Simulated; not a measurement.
# CH₄F₂Si: a spread of methods and bases

Aim: run CH₄F₂Si under a spread of inputs, and see what each costs and gives.

Method: the settings change from run to run; program: unnamed code, Gaussian basis.

## (1) The relaxed structure

The geometry comes from an earlier relaxation with PBE0-D4 in a triple-zeta def2 set; it is a stationary point, not always the lowest conformer.

SMILES `FC[SiH2]F`, 8 atoms, charge 0, spin multiplicity 1.

Atoms are counted from 1 here; the program's logs count them from 0.

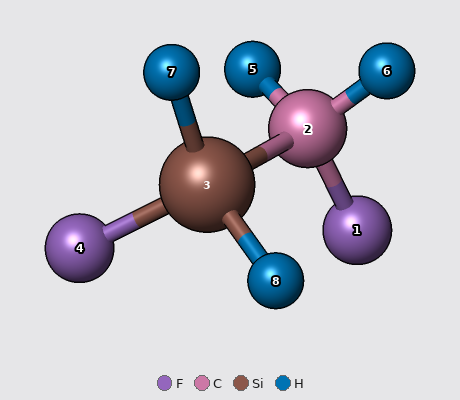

The geometry (fluorine purple, carbon pink, silicon brown, hydrogen blue); atoms are numbered from 1 in the order of the file.

Geometry (Å):

| atom | x (Å) | y (Å) | z (Å) |
| --- | --- | --- | --- |
| F1 | -0.7226 | 1.6515 | -0.7009 |
| C2 | -0.2276 | 0.8720 | 0.3363 |
| Si3 | 0.2862 | -0.8322 | -0.2734 |
| F4 | -1.0089 | -1.6746 | -0.6834 |
| H5 | -0.9981 | 0.8002 | 1.1122 |
| H6 | 0.6353 | 1.3876 | 0.7762 |
| H7 | 0.9670 | -1.5391 | 0.8406 |
| H8 | 1.1607 | -0.7226 | -1.4633 |

## (2) SVWN5/cc-pVDZ

The input, in.yaml:

```yaml
crystal:
  periodic: [false, false, false]
  atoms:
    - {symbol: F, position_ang: [-0.722585, 1.651526, -0.700917]}
    - {symbol: C, position_ang: [-0.227564, 0.871987, 0.336253]}
    - {symbol: Si, position_ang: [0.286248, -0.832236, -0.273438]}
    - {symbol: F, position_ang: [-1.008860, -1.674584, -0.683441]}
    - {symbol: H, position_ang: [-0.998126, 0.800210, 1.112206]}
    - {symbol: H, position_ang: [0.635336, 1.387643, 0.776193]}
    - {symbol: H, position_ang: [0.966978, -1.539066, 0.840635]}
    - {symbol: H, position_ang: [1.160671, -0.722581, -1.463290]}
basis:
  gaussian: {orbitals: cc-pVDZ}
hamiltonian: {xc: {name: SVWN5}}
output: {forces: true}
```

Launch:

```sh
$ dft run in.yaml --threads 2 --pin off --events-out ev --progress --plain --max-ram 4352MiB
```

Output:

```text
Functional definition: SVWN5
  name "SVWN5"
  cite "Dirac, Proc. Camb. Phil. Soc. 26, 376 (1930) doi:10.1017/S0305004100016108"
  cite "Slater, Phys. Rev. 81, 385 (1951) doi:10.1103/PhysRev.81.385"
  cite "Vosko, Wilk & Nusair, Can. J. Phys. 58, 1200 (1980) doi:10.1139/p80-159"
  exchange = slater_x
  correlation = vwn5_c
922 factors; their error is unknown
mean field evaluation 1: about -14333.5448 eV, gradient 4.5e1 eV
mean field evaluation 2: about -14328.3871 eV, gradient 6.8e1 eV
mean field evaluation 4: about -14337.7287 eV, gradient 4.3e0 eV
mean field evaluation 8: about -14337.7346 eV, gradient 9.3e-2 eV
mean field -14337.73463605 eV, -526.9020294094 hartree, gradient 2.1e-5 eV, S^2 0.000000; 0 other end points of the search recorded, 0 dependent functions left out
the calculation of the forces begins
reference -14337.73466385 eV, -526.9020304309 hartree; 21, 21 occupied and 59, 59 virtual orbitals, 922 factors
Total energy: -14337.73466385 eV, -526.9020304309 hartree
Atom 0 at    -0.722585     1.651526    -0.700917 Å, force     0.065251    -0.162969     0.001882 eV/Å
Atom 1 at    -0.227564     0.871987     0.336253 Å, force    -0.182402     0.035098    -0.890424 eV/Å
Atom 2 at     0.286248    -0.832236    -0.273438 Å, force     0.888349     1.072538     0.491033 eV/Å
Atom 3 at    -1.008860    -1.674584    -0.683441 Å, force    -1.377039    -0.898548    -0.442576 eV/Å
Atom 4 at    -0.998126     0.800210     1.112206 Å, force    -0.435186    -0.126304     0.540888 eV/Å
Atom 5 at     0.635336     1.387643     0.776193 Å, force     0.575896     0.239195     0.336441 eV/Å
Atom 6 at     0.966978    -1.539066     0.840635 Å, force     0.207295    -0.227899     0.350378 eV/Å
Atom 7 at     1.160671    -0.722581    -1.463290 Å, force     0.257836     0.068890    -0.387620 eV/Å
Dipole moment:     0.281476     0.040585     0.317197 e Å
```

Wall time 0.75 s (2 threads of Arm Neoverse V1, shared host); peak memory 0.36 GiB.

Largest force 1.703 eV/Å, dipole 2.05 D.

## (3) B2PLYP/cc-pVTZ

This run has atoms shaken by 0.15 Å, density fitting with def2-universal-jkfit.

The input, in.yaml:

```yaml
crystal:
  periodic: [false, false, false]
  atoms:
    - {symbol: F, position_ang: [-0.876237, 1.411102, -0.717973]}
    - {symbol: C, position_ang: [-0.076093, 0.716549, 0.302401]}
    - {symbol: Si, position_ang: [0.365513, -1.037591, -0.191258]}
    - {symbol: F, position_ang: [-1.036915, -1.865345, -0.656772]}
    - {symbol: H, position_ang: [-0.940693, 0.918961, 1.120773]}
    - {symbol: H, position_ang: [0.499440, 1.329942, 0.496650]}
    - {symbol: H, position_ang: [0.800025, -1.486799, 0.953222]}
    - {symbol: H, position_ang: [1.100097, -0.868057, -1.536291]}
basis:
  gaussian: {orbitals: cc-pVTZ, fitting: {mean_field: def2-universal-jkfit}}
hamiltonian: {xc: {name: B2PLYP}}
output: {forces: true}
```

Same command.

Output, shortened:

```text
Functional definition: B2PLYP
  name "B2PLYP"
  cite "Grimme, J. Chem. Phys. 124, 034108 (2006) doi:10.1063/1.2148954"
  cite "Becke, Phys. Rev. A 38, 3098 (1988) doi:10.1103/PhysRevA.38.3098"
  cite "Lee, Yang & Parr, Phys. Rev. B 37, 785 (1988) doi:10.1103/PhysRevB.37.785"
[...]
429 factors; integrals over basis functions are off by at most 1.1e0 eV
[...]
mean field -14400.82116742 eV, -529.2204166754 hartree, gradient 2.9e-6 eV, S^2 0.000000; 0 other end points of the search recorded, 0 dependent functions left out
8 core orbitals not correlated: weight in the atoms' cores, before any rotation towards them, 1.000 or more for the frozen orbitals, at most 0.000 for the correlated occupied ones
reference -14400.82130973 eV, -529.2204219055 hartree; 13, 13 occupied and 159, 159 virtual orbitals, 429 factors
second order -26.04355111 eV of doubles, -0.00000000 eV of singles
[...]
Total energy: -14407.85306853 eV, -529.4788342750 hartree
Atom 0 at    -0.876237     1.411102    -0.717973 Å, force     0.835321    -0.712279    -0.625569 eV/Å
Atom 1 at    -0.076093     0.716549     0.302401 Å, force   -14.303352    -7.556877    -2.134017 eV/Å
Atom 2 at     0.365513    -1.037591    -0.191258 Å, force    -3.698010     1.761837    -5.603150 eV/Å
Atom 3 at    -1.036915    -1.865345    -0.656772 Å, force     1.874152     0.967963     0.870280 eV/Å
Atom 4 at    -0.940693     0.918961     1.120773 Å, force     2.330728    -1.617595    -0.883250 eV/Å
Atom 5 at     0.499440     1.329942     0.496650 Å, force    10.939968     9.976211     3.452851 eV/Å
Atom 6 at     0.800025    -1.486799     0.953222 Å, force     2.062417    -2.297308     3.682291 eV/Å
Atom 7 at     1.100097    -0.868057    -1.536291 Å, force    -0.041224    -0.521952     1.240564 eV/Å
Dipole moment:     0.573280    -0.080450     0.419830 e Å
```

Run time: 8.5 s. Hardware: 2 threads of Arm Neoverse V1, shared host; peak memory 0.36 GiB.

Largest force 16.317 eV/Å, dipole 3.43 D.

## (4) PBE0-DH/cc-pVTZ-DK

Options: charge +1, multiplicity 2, relativity set to scalar, high accuracy, the search for lower states set to light.

The input, in.yaml:

```yaml
crystal:
  periodic: [false, false, false]
  atoms:
    - {symbol: F, position_ang: [-0.722585, 1.651526, -0.700917]}
    - {symbol: C, position_ang: [-0.227564, 0.871987, 0.336253]}
    - {symbol: Si, position_ang: [0.286248, -0.832236, -0.273438]}
    - {symbol: F, position_ang: [-1.008860, -1.674584, -0.683441]}
    - {symbol: H, position_ang: [-0.998126, 0.800210, 1.112206]}
    - {symbol: H, position_ang: [0.635336, 1.387643, 0.776193]}
    - {symbol: H, position_ang: [0.966978, -1.539066, 0.840635]}
    - {symbol: H, position_ang: [1.160671, -0.722581, -1.463290]}
basis:
  gaussian: {orbitals: cc-pVTZ-DK}
total_charge: 1
magnetization: {spin_polarized: true, initial_magnetization: 1}
hamiltonian: {xc: {name: PBE0-DH}, pseudopotentials: {relativity: scalar}}
accuracy: high
scf: {lower_state_search: light}
output: {forces: true}
```

The command is unchanged.

Output, shortened:

```text
Functional definition: PBE0-DH
  name "PBE0-DH"
  cite "Brémond & Adamo, J. Chem. Phys. 135, 024106 (2011) doi:10.1063/1.3604569"
  cite "Perdew, Burke & Ernzerhof, Phys. Rev. Lett. 77, 3865 (1996) doi:10.1103/PhysRevLett.77.3865"
[...]
3174 factors; integrals over basis functions are off by at most 7.0e-9 eV
[...]
mean field -14414.11457746 eV, -529.7089404838 hartree, gradient 2.5e-8 eV, S^2 0.757728; 4 other end points of the search recorded, 0 dependent functions left out
8 core orbitals not correlated: weight in the atoms' cores, before any rotation towards them, 1.000 or more for the frozen orbitals, at most 0.000 for the correlated occupied ones
reference -14414.11457915 eV, -529.7089405459 hartree; 13, 12 occupied and 159, 160 virtual orbitals, 3174 factors
second order -26.03487106 eV of doubles, -0.00000000 eV of singles
[...]
Total energy: -14417.36893803 eV, -529.8285360289 hartree
Relativity: scalar
Atom 0 at    -0.722585     1.651526    -0.700917 Å, force     1.208675    -2.253922     2.010244 eV/Å
Atom 1 at    -0.227564     0.871987     0.336253 Å, force    -2.088546     5.945095    -0.232922 eV/Å
Atom 2 at     0.286248    -0.832236    -0.273438 Å, force     0.381775    -4.485853    -1.819767 eV/Å
Atom 3 at    -1.008860    -1.674584    -0.683441 Å, force     0.723449     1.104280     0.484314 eV/Å
Atom 4 at    -0.998126     0.800210     1.112206 Å, force    -0.418897    -1.007429    -0.333504 eV/Å
Atom 5 at     0.635336     1.387643     0.776193 Å, force     0.698491    -0.564263    -0.588861 eV/Å
Atom 6 at     0.966978    -1.539066     0.840635 Å, force    -0.282471     0.589741     0.471398 eV/Å
Atom 7 at     1.160671    -0.722581    -1.463290 Å, force    -0.222476     0.672351     0.009099 eV/Å
Dipole moment:     0.555662     0.352148     0.614425 e Å
```

Wall time 95 s (2 threads of Arm Neoverse V1, shared host); peak memory 1.3 GiB.

Largest force 6.306 eV/Å, ⟨S²⟩ 0.758.

## (5) SPW92/def2-mTZVP

Options: charge +1, multiplicity 2, coordinates scaled by 1.25.

The input, in.yaml:

```yaml
crystal:
  periodic: [false, false, false]
  atoms:
    - {symbol: F, position_ang: [-0.903231, 2.064408, -0.876146]}
    - {symbol: C, position_ang: [-0.284455, 1.089984, 0.420316]}
    - {symbol: Si, position_ang: [0.357811, -1.040295, -0.341798]}
    - {symbol: F, position_ang: [-1.261074, -2.093230, -0.854301]}
    - {symbol: H, position_ang: [-1.247657, 1.000262, 1.390258]}
    - {symbol: H, position_ang: [0.794170, 1.734554, 0.970241]}
    - {symbol: H, position_ang: [1.208722, -1.923833, 1.050794]}
    - {symbol: H, position_ang: [1.450839, -0.903226, -1.829113]}
basis:
  gaussian: {orbitals: def2-mTZVP}
total_charge: 1
magnetization: {spin_polarized: true, initial_magnetization: 1}
hamiltonian: {xc: {name: SPW92}}
```

The command is unchanged.

Output:

```text
Functional definition: SPW92
  name "SPW92"
  cite "Dirac, Proc. Camb. Phil. Soc. 26, 376 (1930) doi:10.1017/S0305004100016108"
  cite "Slater, Phys. Rev. 81, 385 (1951) doi:10.1103/PhysRev.81.385"
  cite "Perdew & Wang, Phys. Rev. B 45, 13244 (1992) doi:10.1103/PhysRevB.45.13244"
  exchange = slater_x
  correlation = pw_c
860 factors; their error is unknown
mean field evaluation 1: about -14298.4458 eV, gradient 7.8e1 eV
mean field evaluation 2: about -13733.3531 eV, gradient 2.6e2 eV
mean field evaluation 4: about -14284.5606 eV, gradient 9.3e1 eV
mean field evaluation 8: about -14322.1953 eV, gradient 1.5e1 eV
mean field evaluation 16: about -14323.4005 eV, gradient 1.3e-1 eV
mean field evaluation 32: about -14323.3834 eV, gradient 2.4e-5 eV
mean field evaluation 64: about -14323.2253 eV, gradient 5.9e0 eV
mean field -14323.38341294 eV, -526.3746316876 hartree, gradient 8.5e-6 eV, S^2 0.751639; 6 other end points of the search recorded, 0 dependent functions left out
reference -14323.38345034 eV, -526.3746330621 hartree; 21, 20 occupied and 70, 71 virtual orbitals, 860 factors
Total energy: -14323.38345034 eV, -526.3746330621 hartree
```

Wall time 2.5 s (2 threads of Arm Neoverse V1, shared host); peak memory 0.36 GiB.

⟨S²⟩ 0.752.

## (6) RPBE/cc-pVTZ

Options: D3(BJ) with three-body dispersion.

The input, in.yaml:

```yaml
crystal:
  periodic: [false, false, false]
  atoms:
    - {symbol: F, position_ang: [-0.722585, 1.651526, -0.700917]}
    - {symbol: C, position_ang: [-0.227564, 0.871987, 0.336253]}
    - {symbol: Si, position_ang: [0.286248, -0.832236, -0.273438]}
    - {symbol: F, position_ang: [-1.008860, -1.674584, -0.683441]}
    - {symbol: H, position_ang: [-0.998126, 0.800210, 1.112206]}
    - {symbol: H, position_ang: [0.635336, 1.387643, 0.776193]}
    - {symbol: H, position_ang: [0.966978, -1.539066, 0.840635]}
    - {symbol: H, position_ang: [1.160671, -0.722581, -1.463290]}
basis:
  gaussian: {orbitals: cc-pVTZ}
hamiltonian: {xc: {name: RPBE}, dispersion: d3bjatm}
output: {forces: true}
```

Same command.

Output, shortened:

```text
Functional definition: RPBE
  name "RPBE"
  cite "Hammer, Hansen & Nørskov, Phys. Rev. B 59, 7413 (1999) doi:10.1103/PhysRevB.59.7413"
  cite "Perdew, Burke & Ernzerhof, Phys. Rev. Lett. 77, 3865 (1996) doi:10.1103/PhysRevLett.77.3865"
[...]
971 factors; their error is unknown
[...]
mean field -14416.04902216 eV, -529.7800300152 hartree, gradient 4.8e-5 eV, S^2 0.000000; 0 other end points of the search recorded, 0 dependent functions left out
[...]
reference -14416.04905724 eV, -529.7800313045 hartree; 21, 21 occupied and 159, 159 virtual orbitals, 971 factors
Total energy: -14416.77752437 eV, -529.8068019777 hartree
Atom 0 at    -0.722585     1.651526    -0.700917 Å, force    -0.303776     0.447754    -0.659190 eV/Å
Atom 1 at    -0.227564     0.871987     0.336253 Å, force     0.175479    -0.169987     0.391880 eV/Å
Atom 2 at     0.286248    -0.832236    -0.273438 Å, force     0.688900     0.406421     0.237697 eV/Å
Atom 3 at    -1.008860    -1.674584    -0.683441 Å, force    -0.933981    -0.612522    -0.307850 eV/Å
Atom 4 at    -0.998126     0.800210     1.112206 Å, force    -0.144840    -0.064845     0.206906 eV/Å
Atom 5 at     0.635336     1.387643     0.776193 Å, force     0.213523     0.076651     0.137846 eV/Å
Atom 6 at     0.966978    -1.539066     0.840635 Å, force     0.139361    -0.116120     0.189080 eV/Å
Atom 7 at     1.160671    -0.722581    -1.463290 Å, force     0.165334     0.032649    -0.196368 eV/Å
Dipole moment:     0.255142     0.023358     0.299986 e Å
```

Run time: 2.4 s. Hardware: 2 threads of Arm Neoverse V1, shared host; peak memory 0.36 GiB.

Largest force 1.159 eV/Å, dipole 1.89 D.

(Part 1 of 2 ends here.)
